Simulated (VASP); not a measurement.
# How the atoms sit in LuNiC₂

LuNiC₂ in the orthorhombic space group Amm2; a = 3.425 Å, b = 4.457 Å and c = 5.903 Å. Cell and atoms were relaxed with r²SCAN with D4 dispersion in VASP.

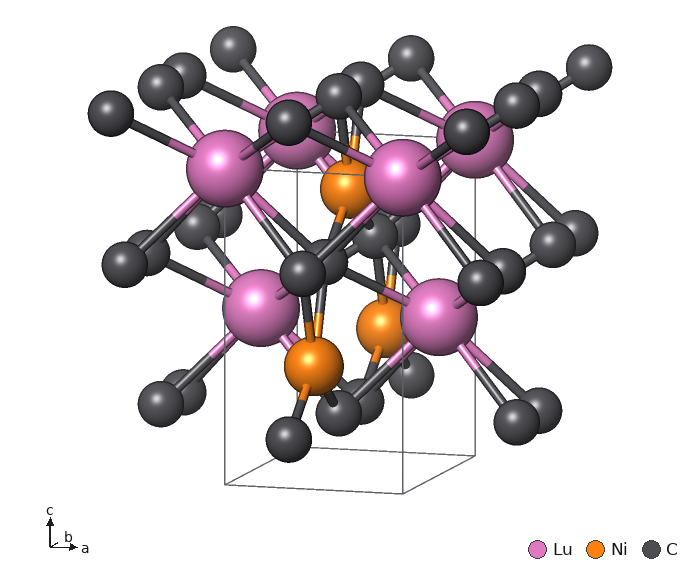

The frame is the conventional cell. Atoms beyond the cell are drawn where they complete the neighbours of those inside.

Around each Lu lie eight C, 2.55–2.59 Å away. Around each Ni lie four C, 1.91–1.95 Å away. Each C is bound to one C, four Lu and two Ni. The bonds link all atoms into one three-dimensional net.

The conventional cell holds 2 formula units in 90.1 Å³, which makes a density of 9.50 g/cm³.

Measured cost: 3.6 min on 8 MPI ranks of AMD EPYC 9R45 (Zen 5), shared host (VASP, cell relaxation, r2SCAN+D4, spin-polarised, LuNiC2, 4 atoms, k-mesh 7×6×6, cutoff 560 eV).
